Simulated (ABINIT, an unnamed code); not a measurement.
**LiCl (P6_3mc): bands and cutoff in G0W0 with ABINIT**

Aim: raise bands and screening cutoff together for LiCl (P6_3mc) and follow gap and time.

Program: ABINIT 10.8.3. Level of theory: LDA and many-body steps on it, plane waves. Results are calculated unless marked as measured.

## 1. Starting point

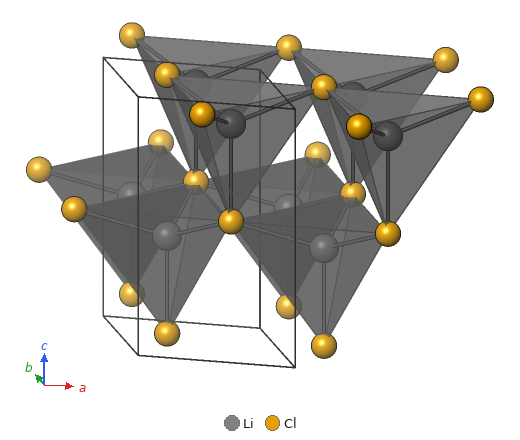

Start, viewed slightly off an axis; lithium grey, chlorine orange. 2×2×1 cells are drawn. Some periodic images of atoms are drawn too.

The cell and positions are those that the Materials Project relaxed with its own functionals (PBE, PBE+U or r2SCAN), kept fixed. This is not the form that LiCl usually takes at ambient conditions.

## 2. Empty states on the mesh, 3×3×2 mesh, 222 bands

This step: ABINIT 10.8.3; DFT, LDA, plane waves, norm-conserving pseudopotentials.

The sums over transitions need many empty states on a uniform mesh; this step solves for them.

The input, run.abi:

```
acell 3*1.0 Angstrom
rprim 
  3.924882208329 0.000000000018 0.000000000000
  -1.962441104180 3.399047699266 0.000000000000
  0.000000000000 0.000000000000 6.357161000000
ntypat 2
znucl 3 17
natom 4
typat 1 1 2 2
xred 
  0.666666666667 0.333333333333 0.876017000000
  0.333333333333 0.666666666667 0.376017000000
  0.666666666667 0.333333333333 0.498984000000
  0.333333333333 0.666666666667 0.998984000000
pp_dirpath "pseudos"
pseudos "Li.upf, Cl.upf"
ecut 33
ngkpt 3 3 2
nshiftk 1
shiftk 0 0 0
kptopt 1
chksymbreak 0
iscf -2
irdden 1
istwfk *1
nband 222
nbdbuf 20
tolwfr 1e-09
nstep 60
prtvol 0
indata_prefix "in"
outdata_prefix "out"
tmpdata_prefix "tmp"
```

Run with:

```
> OMP_NUM_THREADS=1 mpirun -n 4 abinit run.abi > log
```

Numbers of over 12 decimals in the logs are rounded to 6 here.

Log:

```text
.Version 10.8.3 of ABINIT. v10.8.2 released Aug 2026.

 Symmetries : space group P6_3 m c (#186); Bravais hP (primitive hexag.)
[... echo of the input left out ...]
== DATASET  1 ==================================================================
-   mpi_nproc: 4, omp_nthreads: 1 (-1 if OMP is not activated)

--- !DatasetInfo
iteration_state: {dtset: 1, }
dimensions: {natom: 4, nkpt: 6, mband: 222, nsppol: 1, nspinor: 1, nspden: 1, mpw: 5228, }
cutoff_energies: {ecut:  33.0, pawecutdg:  -1.0, }
[...]
3.44101    3.44101    3.45866    3.46131    3.51500    3.51815    3.51815    3.54670
   3.54670    3.57537    3.60798    3.60799    3.61495    3.63931    3.63933    3.64250
   3.64885    3.64907    3.65388    3.65493    3.67635    3.69790
 prteigrs : prtvol=0 or 1, do not print more k-points.

== END DATASET(S) ==============================================================
================================================================================

 -outvars: echo values of variables after computation  --------
            nband         222
             nkpt           6
          spgroup         186
 [... the other variables as echoed above ...]

 Calculation completed.
```

It took 95 s on 4 MPI ranks of Arm Neoverse V1, shared host; peak memory 0.48 GiB.

Numbers from this step:

```
gap                                                           : 5.518 eV
k of the valence top                                          : 0, 0, 0
k of the conduction bottom                                    : 0, 0, 0
least direct gap                                              : 5.518 eV
k points computed                                             : 6
lowest point of the top converged band, above the valence top : 94.7324 eV
```

On this mesh the gap is 5.518 eV.

The density comes from a self-consistent run that is not shown.

## 3. Screening, 3×3×2 mesh, 34 bands, screening to 62.6 eV

The RPA dielectric matrix is built and inverted for each q.

This step: RPA screening on LDA, plane waves, norm-conserving pseudopotentials.

run.abi: that of step 2 with these lines changed.

```diff
@@ -22,10 +22,11 @@
 chksymbreak 0
-iscf -2
-irdden 1
 istwfk *1
-nband 222
-nbdbuf 20
-tolwfr 1e-09
-nstep 60
-prtvol 0
+occopt 1
+irdwfk 1
+optdriver 3
+nband 34
+ecuteps 2.3
+inclvkb 2
+awtr 1
+symchi 1
 indata_prefix "in"
```

Log:

```text
.Version 10.8.3 of ABINIT. v10.8.2 released Aug 2026.

 Symmetries : space group P6_3 m c (#186); Bravais hP (primitive hexag.)
[... echo of the input left out ...]
== DATASET  1 ==================================================================
-   mpi_nproc: 4, omp_nthreads: 1 (-1 if OMP is not activated)

--- !DatasetInfo
iteration_state: {dtset: 1, }
dimensions: {natom: 4, nkpt: 6, mband: 34, nsppol: 1, nspinor: 1, nspden: 1, mpw: 5228, }
cutoff_energies: {ecut:  33.0, pawecutdg:  -1.0, }
electrons: {nelect:   2.00000000E+01, charge:   0.00000000E+00, occopt:   1.00000000E+00, tsmear:   1.00000000E-02, }

 SCREENING: Calculation of the susceptibility and dielectric matrices

 Based on a program developped by R.W. Godby, V. Olevano, G. Onida, and L. Reining.
 Incorporated in ABINIT by V. Olevano, G.-M. Rignanese, and M. Torrent.
.Using double precision arithmetic ; gwpc =  8

[... cell and pseudopotentials left out ...]
--------------------------------------------------------------------------------

 ==== K-mesh for the wavefunctions ====
 Number of points in the irreducible wedge :     6
[... list of points left out ...]
 Together with 12 symmetry operations and time-reversal symmetry
 yields    18 points in the full Brillouin Zone.

 ==== Q-mesh for the screening function ====
 Number of points in the irreducible wedge :     6
[... list of points left out ...]
 Together with 12 symmetry operations and time-reversal symmetry
 yields    18 points in the full Brillouin Zone.

 setmesh: FFT mesh size selected  =    24x   24x   40
          total number of points  =        23040

 vcoul_init : cutoff-mode = AUXILIARY_FUNCTION
 q-points for optical limit:   1
     1)      0.000010    0.000020    0.000030

- screening: taking advantage of time-reversal symmetry
- Maximum band index for partially occupied states nbvw = 10
- Remaining bands to be divided among processors   nbcw = 24
- Number of bands treated by each node ~6

 Number of electrons calculated from density =   20.0000; Expected =   20.0000
 average of density, n =  0.034945
 r_s =    1.8975
 omega_plasma =   18.0322 [eV]

 calculating chi0 at frequencies [eV] :
  1    0.000000E+00    0.000000E+00
  2    0.000000E+00    1.803220E+01

--------------------------------------------------------------------------------
  q-point number  1        q = ( 0.000000, 0.000000, 0.000000) [r.l.u.]
--------------------------------------------------------------------------------
[... chi0 elements left out ...]
 For q-point:  0.000010 0.000020 0.000030
  dielectric constant =   2.4303
  dielectric constant without local fields =   2.8778

  Average fulfillment of the sum rule on Im[epsilon] for q-point    1 :     41.18  [%]
[... wings left out ...]
  q-point number  2        q = ( 0.333333, 0.000000, 0.000000) [r.l.u.]
--------------------------------------------------------------------------------
[... chi0 elements left out ...]
  Average fulfillment of the sum rule on Im[epsilon] for q-point    2 :     50.69  [%]

 [... 4 further q-points ...]
```

It took 4.1 s on 4 MPI ranks; peak memory 0.58 GiB.

This step gave:

```yaml
eps_infinity_with_local_fields_on_this_mesh_along_the_program_s_q_direction: 2.430
the_same_without_local_fields: 2.878
plasma_frequency: 18.03 eV
plane_waves_in_the_screening_matrix: 99
```

Local fields lower ε∞ by 16 %. On a Γ-centred mesh this coarse the value itself is usually too large, while a short band sum pulls it down.

## 4. 34 bands, 62.6 eV

The self-energy is evaluated for the states that the input lists, and the levels follow from it, in one-shot runs by the linearised quasiparticle equation.

This step: G0W0 on LDA, plane waves, norm-conserving pseudopotentials.

run.abi: that of step 3 with these lines changed.

```diff
@@ -25,8 +25,15 @@
 irdwfk 1
-optdriver 3
+optdriver 4
 nband 34
+gwcalctyp 0
+ecutsigx 33
+symsigma 1
+nkptgw 1
+kptgw 
+  0.0000000000 0.0000000000 0.0000000000
+bdgw 
+  8 12
 ecuteps 2.3
-inclvkb 2
-awtr 1
-symchi 1
+irdscr 1
+ppmodel 1
 indata_prefix "in"
```

Log:

```text
.Version 10.8.3 of ABINIT. v10.8.2 released Aug 2026.

 Symmetries : space group P6_3 m c (#186); Bravais hP (primitive hexag.)
[... echo of the input left out ...]
== DATASET  1 ==================================================================
-   mpi_nproc: 4, omp_nthreads: 1 (-1 if OMP is not activated)

--- !DatasetInfo
iteration_state: {dtset: 1, }
dimensions: {natom: 4, nkpt: 6, mband: 34, nsppol: 1, nspinor: 1, nspden: 1, mpw: 5228, }
cutoff_energies: {ecut:  33.0, pawecutdg:  -1.0, }
electrons: {nelect:   2.00000000E+01, charge:   0.00000000E+00, occopt:   1.00000000E+00, tsmear:   1.00000000E-02, }

 SIGMA: Calculation of the GW corrections

 Based on a program developped by R.W. Godby, V. Olevano, G. Onida, and L. Reining.
 Incorporated in ABINIT by V. Olevano, G.-M. Rignanese, and M. Torrent.
.Using double precision arithmetic ; gwpc =  8

[... cell and pseudopotentials left out ...]
--------------------------------------------------------------------------------

 ==== K-mesh for the wavefunctions ====
 Number of points in the irreducible wedge :     6
[... list of points left out ...]
 Together with 12 symmetry operations and time-reversal symmetry
 yields    18 points in the full Brillouin Zone.

 ==== Q-mesh for screening function ====
 Number of points in the irreducible wedge :     6
[... list of points left out ...]
 Together with 12 symmetry operations and time-reversal symmetry
 yields    18 points in the full Brillouin Zone.

 vcoul_init : cutoff-mode = AUXILIARY_FUNCTION
 q-points for optical limit:   1
     1)      0.000010    0.000020    0.000030
 setmesh: FFT mesh size selected  =    36x   36x   64
          total number of points  =        82944

 Number of electrons calculated from density =   20.0000; Expected =   20.0000
 average of density, n =  0.034945
 r_s =    1.8975
 omega_plasma =   18.0322 [eV]

 === KS Band Gaps ===
  >>>> For spin  1
   Minimum direct gap =   5.5178 [eV], located at k-point      :   0.0000  0.0000  0.0000
   Fundamental gap    =   5.5178 [eV], Top of valence bands at :   0.0000  0.0000  0.0000
                                       Bottom of conduction at :   0.0000  0.0000  0.0000
 SIGMA fundamental parameters:
 PLASMON POLE MODEL  1
 number of plane-waves for SigmaX                 5203
 number of plane-waves for SigmaC and W             99
 number of plane-waves for wavefunctions          5203
 number of bands                                    34
 number of independent spin polarizations            1
 number of spinorial components                      1
 number of k-points in IBZ                           6
 number of q-points in IBZ                           6
 number of symmetry operations                      12
 number of k-points in BZ                           18
 number of q-points in BZ                           18
 number of frequencies for dSigma/dE                 9
 frequency step for dSigma/dE [eV]                0.25
 number of omega for Sigma on real axis              0
 max omega for Sigma on real axis  [eV]           0.00
 zcut for avoiding poles [eV]                     0.10

 EPSILON^-1 parameters (SCR file):
 dimension of the eps^-1 matrix on file             99
 dimension of the eps^-1 matrix used                99
 number of plane-waves for wavefunctions          5203
 number of bands                                    34
 number of q-points in IBZ                           6
 number of frequencies                               2
 number of real frequencies                          1
 number of imag frequencies                          1

 matrix elements of self-energy operator (all in [eV])

 Perturbative Calculation

--- !SelfEnergy_ee
iteration_state: {dtset: 1, }
kpoint     : [   0.000,    0.000,    0.000, ]
spin       : 1
KS_gap     :    5.518
QP_gap     :    8.464
Delta_QP_KS:    2.946
data: !SigmaeeData |
     Band     E0 <VxcDFT>   SigX SigC(E0)      Z dSigC/dE  Sig(E)    E-E0       E
        8  -1.808 -14.293 -18.667   2.736   0.819  -0.221 -15.635  -1.342  -3.150
        9  -1.808 -14.293 -18.667   2.736   0.819  -0.221 -15.635  -1.342  -3.150
       10  -1.790 -14.304 -18.616   2.696   0.820  -0.220 -15.629  -1.324  -3.114
       11   3.728  -7.876  -3.504  -2.502   0.867  -0.153  -6.254   1.621   5.349
       12   6.014  -8.461  -3.676  -2.440   0.865  -0.156  -6.433   2.029   8.043

== END DATASET(S) ==============================================================
================================================================================

 -outvars: echo values of variables after computation  --------
           etotal      0.0000000000E+00
            nband          34
             nkpt           6
          spgroup         186
 [... the other variables as echoed above ...]

 Calculation completed.
```

Wall time 2.3 s (4 MPI ranks); peak memory 0.12 GiB; 9 s of CPU time.

Numbers from this step:

| Item | Value |
| --- | --- |
| G0W0 gap on the points computed | 8.463 eV |
| starting gap on the mesh | 5.518 eV |
| k of the valence top | 0, 0, 0 |
| k of the conduction bottom | 0, 0, 0 |
| Z at the valence top | 0.82 |
| Z at the conduction bottom | 0.867 |
| least direct G0W0 gap on the computed points | 8.463 eV |

The gap on the mesh goes from 5.52 eV to 8.46 eV, a correction of +2.95 eV.

## 5. Screening, 3×3×2 mesh, 88 bands, screening to 114.3 eV

This step: RPA screening on LDA, plane waves, norm-conserving pseudopotentials.

run.abi: that of step 4 with these lines changed.

```diff
@@ -25,15 +25,8 @@
 irdwfk 1
-optdriver 4
-nband 34
-gwcalctyp 0
-ecutsigx 33
-symsigma 1
-nkptgw 1
-kptgw 
-  0.0000000000 0.0000000000 0.0000000000
-bdgw 
-  8 12
-ecuteps 2.3
-irdscr 1
-ppmodel 1
+optdriver 3
+nband 88
+ecuteps 4.2
+inclvkb 2
+awtr 1
+symchi 1
 indata_prefix "in"
```

Log:

```text
.Version 10.8.3 of ABINIT. v10.8.2 released Aug 2026.

 Symmetries : space group P6_3 m c (#186); Bravais hP (primitive hexag.)
[... echo of the input left out ...]
== DATASET  1 ==================================================================
-   mpi_nproc: 4, omp_nthreads: 1 (-1 if OMP is not activated)

--- !DatasetInfo
iteration_state: {dtset: 1, }
dimensions: {natom: 4, nkpt: 6, mband: 88, nsppol: 1, nspinor: 1, nspden: 1, mpw: 5228, }
cutoff_energies: {ecut:  33.0, pawecutdg:  -1.0, }
electrons: {nelect:   2.00000000E+01, charge:   0.00000000E+00, occopt:   1.00000000E+00, tsmear:   1.00000000E-02, }

 SCREENING: Calculation of the susceptibility and dielectric matrices

 Based on a program developped by R.W. Godby, V. Olevano, G. Onida, and L. Reining.
 Incorporated in ABINIT by V. Olevano, G.-M. Rignanese, and M. Torrent.
.Using double precision arithmetic ; gwpc =  8

[... cell and pseudopotentials left out ...]
--------------------------------------------------------------------------------

 ==== K-mesh for the wavefunctions ====
 Number of points in the irreducible wedge :     6
[... list of points left out ...]
 Together with 12 symmetry operations and time-reversal symmetry
 yields    18 points in the full Brillouin Zone.

 ==== Q-mesh for the screening function ====
 Number of points in the irreducible wedge :     6
[... list of points left out ...]
 Together with 12 symmetry operations and time-reversal symmetry
 yields    18 points in the full Brillouin Zone.

 setmesh: FFT mesh size selected  =    30x   30x   48
          total number of points  =        43200

 vcoul_init : cutoff-mode = AUXILIARY_FUNCTION
 q-points for optical limit:   1
     1)      0.000010    0.000020    0.000030

- screening: taking advantage of time-reversal symmetry
- Maximum band index for partially occupied states nbvw = 10
- Remaining bands to be divided among processors   nbcw = 78
- Number of bands treated by each node ~19

 Number of electrons calculated from density =   20.0000; Expected =   20.0000
 average of density, n =  0.034945
 r_s =    1.8975
 omega_plasma =   18.0322 [eV]

 calculating chi0 at frequencies [eV] :
  1    0.000000E+00    0.000000E+00
  2    0.000000E+00    1.803220E+01

--------------------------------------------------------------------------------
  q-point number  1        q = ( 0.000000, 0.000000, 0.000000) [r.l.u.]
--------------------------------------------------------------------------------
[... chi0 elements left out ...]
 For q-point:  0.000010 0.000020 0.000030
  dielectric constant =   2.4419
  dielectric constant without local fields =   2.8921

  Average fulfillment of the sum rule on Im[epsilon] for q-point    1 :     64.54  [%]
[... wings left out ...]
  q-point number  2        q = ( 0.333333, 0.000000, 0.000000) [r.l.u.]
--------------------------------------------------------------------------------
[... chi0 elements left out ...]
  Average fulfillment of the sum rule on Im[epsilon] for q-point    2 :     69.16  [%]

 [... 4 further q-points ...]
```

It took 12 s on 4 MPI ranks; peak memory 0.96 GiB; 48 s of CPU time.

This step gave:

```
ε∞ with local fields, on this mesh, along the program's q direction : 2.442
the same without local fields                                       : 2.892
plasma frequency                                                    : 18.03 eV
plane waves in the screening matrix                                 : 245
```

(Part 1 of 2 ends here.)

[Paths, hosts, dates, memory and timing lines, banners, echoed tables and standing remarks are left out of the program output.]

[Logs are printed without paths, hosts, clocks, repeated set-up lines and the standing remarks that a program may print on its own settings, such as how far it seeks lower states.]

[Runs of the session that timed out or met a known fault of the program may be left out.]

[Hosts, paths, dates, database ids (printed as entryN), source tags and the programs' standing remarks are cut or masked in the printed files.]

[G0W0 gaps are taken among the corrected bands and points alone; a level outside them can change the order at an edge.]

[Where the unnamed code stands beside ABINIT at settings called matched, ABINIT's density can come from a denser mesh and the files from another edition; pairs whose starting gaps differed by over 0.03 eV were left out, so agreement reads better than it is.]
